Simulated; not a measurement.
# Run report: Si, single-point calculation

Si (I4₁/amd, 2 atoms in the cell), computed with DFT, r2SCAN, PAW with the program's default frozen-core files, scalar-relativistic; levels at fixed fractional wave vectors of a strained or displaced cell, no spin polarisation.

The structure derives from an entry of the Crystallography Open Database. It belongs to a series of runs on one base structure; here: z stretched by +0.5 %, x and y held, PAW files. Figures and captions count atoms from 1; the log counts them from 0 in places.

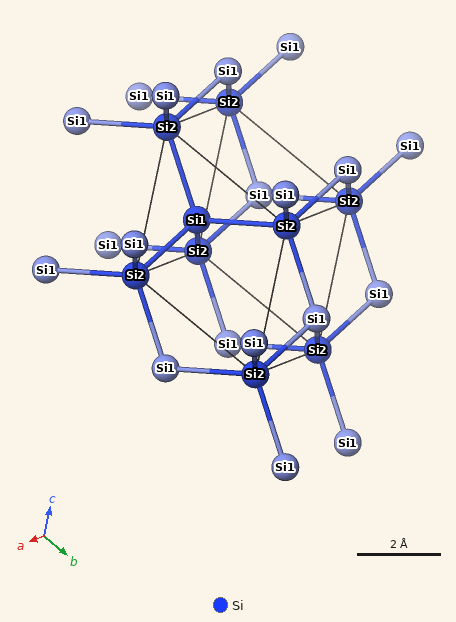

Figure 1. The structure as given in the input (ball-and-stick view of the reduced cell, seen slightly off an axis; neighbours outside the cell are drawn fainter; atoms are numbered from 1 in the order of the input). An atom can appear more than once, as a periodic image.

Summary:

| quantity | value |
| --- | --- |
| outcome | converged |
| space group (tolerance 0.01 Å) | I4₁/amd (141) |
| electrons treated | 8 |
| free energy | −1278.1296 eV |
| Fermi energy | 6.038 eV |
| gap on the k-point mesh | 0.79 eV |
| pressure | −0.47 GPa |
| largest force (length of the vector) | under 0.001 eV/Å |
| hardware | 1 thread of Arm Neoverse V2, 24 GiB of memory available, shared host |
| wall time | 3.5 s |
| peak memory | 0.4 GiB |

Input:
```yaml
crystal:
  lattice:
    - [0.0, 2.72208525495, 2.73569568122]
    - [2.72208525495, 0.0, 2.73569568122]
    - [2.72208525495, 2.72208525495, 0.0]
  atoms:
    - { symbol: Si, position: [0.25, 0.25, 0.25] }
    - { symbol: Si, position: [0.0, 0.0, 0.0] }
kpoints:
  mp_grid: { grid: [8, 8, 8] }
scf:
  occupations: { method: fixed }
  convergence: { dr2_threshold: 1.0e-10 }
hamiltonian:
  xc: r2scan
  pseudopotentials: { kind: paw }
output:
  forces: true
  stress: true
  eigenstates:
    kpoints:
      - [0.0, 0.0, 0.0]
      - [0.0, 0.418818201, 0.418818201]
      - [0.418818201, 0.0, 0.418818201]
      - [0.418818201, 0.418818201, 0.0]
      - [-0.5, 0.0, -0.5]
      - [0.0, -0.5, -0.5]
      - [-0.5, -0.5, 0.0]
      - [-0.5, 0.0, 0.0]
      - [0.0, -0.5, 0.0]
      - [0.0, 0.0, -0.5]
      - [-0.5, -0.5, -0.5]
  eigenvalues: true
```

Launched with:
```bash
dft run input.yaml --threads 1 --pin off --max-ram 3072MiB --backend cpu --events-out ev --progress --plain --runs-dir out
```

Output:
```
Engine: dft, aarch64-unknown-linux-gnu
Pseudopotentials: kind: paw
Pseudopotential: Si, paw, valence charge 4, recommended cutoff 500 eV (meta_gga), Si.paw
Functional definition: r2SCAN
  parameter k0 = 0.174
  parameter k1 = 0.065
  parameter a1 = 4.9479
  exchange = r2scan_x(k0 = k0, k1 = k1, a1 = a1)
  correlation = r2scan_c
Crystal: 2 atoms, lattice volume = 40.542 Å³
Basis set: ecut = 500 eV, 997 PW (Γ), exchange–correlation on 120×120×120 points (64 copies of the dense FFT grid, shifted against one another)
Bands: 8, of which v1, the nominal top of the filled ones, is band 4 counted from 1 (3 counted from 0)
Symmetry: 16 space group operations
Space group: I41/amd (ITA 141), of the structure as read, at distance tolerance 3.4e-5 Å
k-points: 59 of 512
Non-local potential: Si, projectors of the file, l = 0: 2, l = 1: 2, l = 2: 2
PAW form: soft (Blöchl's): semilocal exchange-correlation on the pseudo side does not see the compensation charge
PAW frozen core: Si, regenerated for the run's functional (the file was generated under x = pbe(κ = 0.804, μ = 0.2195149727645171), c = pbe(β = 0.06672455060314922))
PAW one-centre angular grid: Si, 302 points (default); XC on 160 Gauss nodes
Initial density: superposition of atomic densities (neutral atoms: chi_scale 0, normalization atom), corrected by the library's trained network
Initial wavefunctions: pseudopotential atomic-orbital guess
Functional: x = r2scan, c = r2scan; τ floored in thin density (d = 2e-4 eV/Å³)
SCF iter   1: F=—  HF=-1278.114755 eV  |F-HF|=—  |Δ(HF+E_count)|=         —  Δρ=3.13e-3  dr2=3.12e-3  dr2_τ=1.20e-2  ethr=1.77e-3  ⟨swp⟩=4.1  Hψ=3408  notcnv=0  defer=98
preconditioner: auto → none  [insulator: Δε(μ)=0.758 eV  Ē_g=10.025 eV  n_scr=8 (ndim 8)  ℏωp=16.5 eV  f_vac=0.000  ε∞_Penn≈3.7]
SCF iter   2: F=—  HF=-1278.129601 eV  |F-HF|=—  |Δ(HF+E_count)|=   1.48e-2  Δρ=1.82e-3  dr2=9.21e-4  dr2_τ=4.70e-6  ethr=3.91e-5  ⟨swp⟩=2.0  Hψ=1301  notcnv=0  defer=114
SCF iter   3: F=—  HF=-1278.129556 eV  |F-HF|=—  |Δ(HF+E_count)|=   4.46e-5  Δρ=2.08e-4  dr2=1.09e-5  dr2_τ=5.36e-7  ethr=1.15e-5  ⟨swp⟩=3.0  Hψ=732  notcnv=0  defer=117
SCF iter   4: F=—  HF=-1278.129564 eV  |F-HF|=—  |Δ(HF+E_count)|=   7.80e-6  Δρ=4.19e-5  dr2=2.42e-7  dr2_τ=4.51e-9  ethr=1.36e-7  ⟨swp⟩=2.3  Hψ=708  notcnv=0  defer=62
SCF iter   5: F=—  HF=-1278.129563 eV  |F-HF|=—  |Δ(HF+E_count)|=   1.53e-6  Δρ=9.30e-6  dr2=1.83e-8  dr2_τ=1.70e-10  ethr=3.02e-9  ⟨swp⟩=2.0  Hψ=708  notcnv=0  defer=21
SCF iter   6: F=—  HF=-1278.129563 eV  |F-HF|=—  |Δ(HF+E_count)|=   1.49e-8  Δρ=9.71e-7  dr2=1.98e-10  dr2_τ=1.15e-12  ethr=2.29e-10  ⟨swp⟩=2.0  Hψ=708  notcnv=0  defer=21
SCF iter   7: F=-1278.129563 eV  HF=-1278.129563 eV  |F-HF|=1.36e-12  |Δ(HF+E_count)|=  1.35e-10  Δρ=1.41e-7  dr2=4.41e-12  dr2_τ=3.33e-14  ethr=1.25e-12  ⟨swp⟩=6.3  Hψ=2746  notcnv=0
SCF 1 converged in 7 iterations: F = -1278.129563 eV  dr2 = 4.41e-12
  greatest PAW one-centre occupation: 0.643 electrons in one spin orbital (limit 2), on the Si atom at site 1 (counted from 0), in its partial waves of l = 0
```

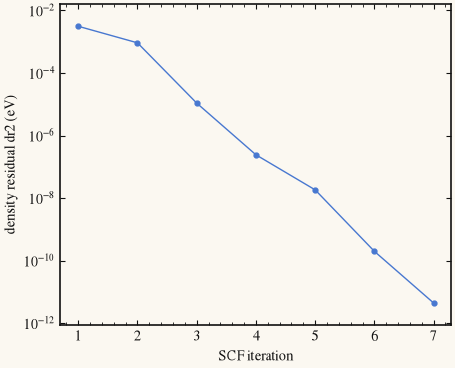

Figure 2. Convergence of the self-consistent field: density residual dr2 against the SCF iteration. The residual falls at every step.

```
NSCF: frozen V_eff on 11 k-points
SCF converged after 7 iterations
Free energy (F): -1278.129563 eV
Harris-Foulkes:  -1278.129563 eV  (|F-HF|=1.36e-12)
Internal energy: -1278.129563 eV  (E = F + TS)
E sigma→0 (E₀):  -1278.129563 eV
Fermi energy:    6.037753 eV
--- Per-component energies (eV) ---
  E_band       = 6.130412
  E_kinetic    = 80.651541
  E_local      = -54.085432  (includes V_loc(G=0)·N_el)
  E_nonlocal   = 49.924701
  E_hartree    = 15.052189
  E_xc         = -102.933899
  E_vxc        = -99.381296  (∫ρ·V_xc dr)
  E_paw        = -1038.997266  (= ΣΔE_a)
  E_vpaw       = -4.972148  (= ΣTr[D̂ρ^β])
  E_aug_tail   = 0.000008  (compensation charges beyond the density's cutoff)
  E_vtau       = 3.888660  (kinetic-family band-sum trace: ∫τ·v_τ [+ j·A + Jᵃ·Aᵃ] dr)
  E_ewald      = -227.588539
  E_core_change = -0.152866  (= ΣΔE_core)
  E_smearing   = -0.000000  (= −TS)
  E_closure    = -0.000000  (closes the sum)
  Σ components = -1278.129563   (vs F -1278.129563, Δ=0.00e0)
--- Forces (eV/Å), atoms counted from 1 ---
  atom   1  Si    -0.00000000    -0.00000000     0.00000000
  atom   2  Si    -0.00000000    -0.00000000     0.00000000
  max |Σ_I F_I| component: 1.11e-16 eV/Å
--- Stress (GPa, compression-positive) ---
       -0.291606       0.000000       0.000000
        0.000000      -0.291606       0.000000
        0.000000       0.000000      -0.825668
  P = ⅓ Tr σ = -0.4696 GPa (-4.696 kbar)
--- Band table (eV; the first three rows and the last of 59) ---
  k-point 0: bands = ["-6.4227", "6.0001", "6.0378", "6.0378", "8.7556", "8.7556", "8.7757", "9.8513"]
  k-point 1: bands = ["-6.2100", "4.3898", "5.7079", "5.7373", "8.7792", "9.2023", "9.2133", "11.1788"]
  k-point 2: bands = ["-5.5898", "1.9721", "5.2071", "5.2458", "8.3361", "9.7526", "9.7651", "13.4652"]
  k-point 58: bands = ["-2.1198", "-2.1198", "3.0686", "3.0686", "6.9819", "6.9819", "16.7848", "16.7848"]
```

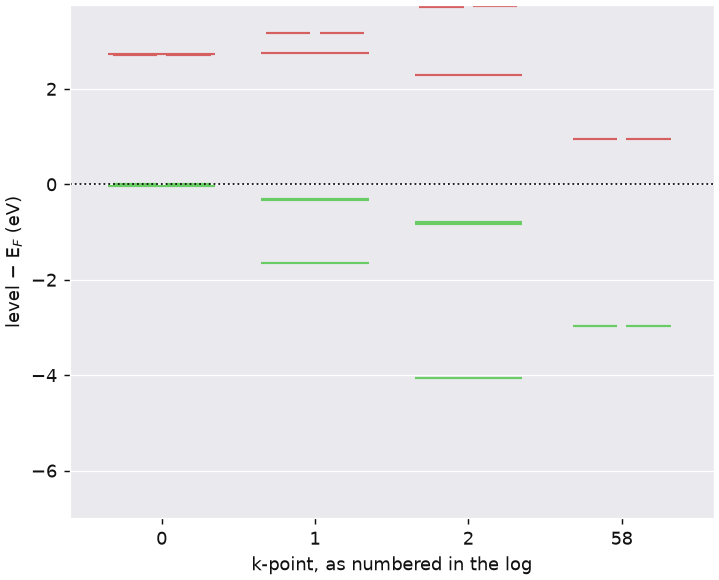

Figure 3. Kohn–Sham levels near the Fermi level (dotted) at the few k-points that the log prints; levels within 0.02 eV of each other stand side by side. Among these points the highest filled and lowest empty levels are 0.94 eV apart; the gap on the full mesh, 0.79 eV, has an edge at a point that isn't printed.
